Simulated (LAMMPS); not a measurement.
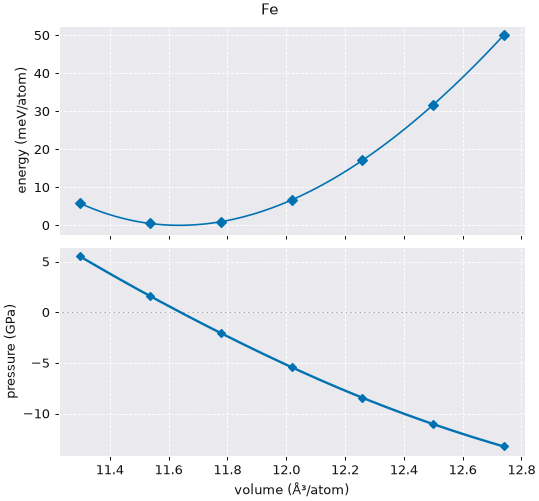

The plot gives the computed energy and pressure against volume for Fe, space group Im-3m (No. 229).

The given structure:
```cif
data_structure
_symmetry_space_group_name_H-M 'P 1'
_symmetry_Int_Tables_number 1
_cell_length_a 2.4993
_cell_length_b 2.4993
_cell_length_c 2.4993
_cell_angle_alpha 109.471
_cell_angle_beta 109.471
_cell_angle_gamma 109.471
_cell_volume 12.02
loop_
_atom_site_label
_atom_site_type_symbol
_atom_site_fract_x
_atom_site_fract_y
_atom_site_fract_z
_atom_site_occupancy
Fe1 Fe 0.00000 0.00000 0.00000 1
```

Calculation (LAMMPS 22 Jul 2025 update 4): interatomic potential or force field; energies at scaled volumes of the given cell, shape and fractions fixed unless a setting frees them, counted from the fit's minimum, third-order Birch-Murnaghan fit.

- method: Finnis-Sinclair EAM
- potentials: FeP_mm.eam.fs

> What equilibrium volume and bulk modulus follow from the curve?

A third-order Birch–Murnaghan fit gives V0 = 11.64 Å³/atom, B0 = 180 GPa and B′ = 4.4.

> Read off the course of the pressure.

It falls from 5.53 GPa at volume 11.30 Å³/atom to −13.25 GPa at 12.74 Å³/atom, and changes sign near 11.64 Å³/atom.

The LAMMPS run behind this took 0.16 s of wall time on one thread of Arm Neoverse V2. The command was `lmp -in in.lammps -log none -nocite`. The host was shared with other jobs.
